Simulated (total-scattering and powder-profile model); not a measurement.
# When intensities mislead: texture in Sr₁₁Mg₂Si₁₀

Sr₁₁Mg₂Si₁₀ in the monoclinic space group C2/m; a = 19.738 Å, b = 4.761 Å, c = 14.903 Å and β = 112.2° (computed by DFT). The lines were simulated for X-rays of 0.4138 Å, once for crystallites that point in all directions alike and once for a sample with a preferred orientation. Lines that stand closer than their width are drawn as one, and each pattern is scaled to its own strongest.

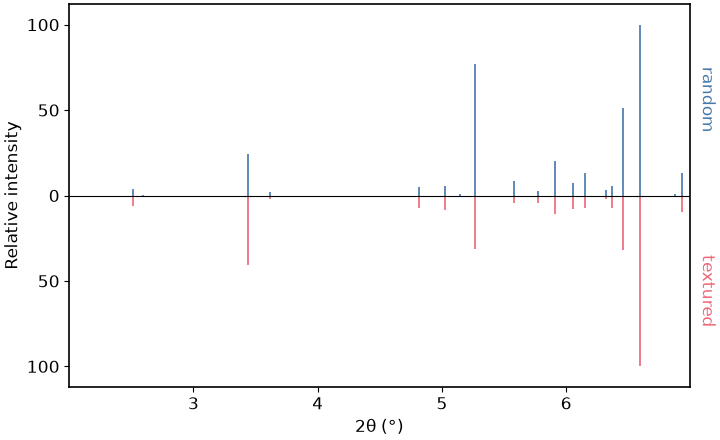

The clearest sign is the peak at 5.3°, (111̄): 77 % of the strongest in the random powder, 31 % in the textured one. The texture follows the March–Dollase function with parameter 1.5, over 1: crystallites lie mostly with (111) planes standing on the sample's surface, as needles do, and reflections of planes near to (111) lose. The run says nothing on whether this crystal structure is the stable one.
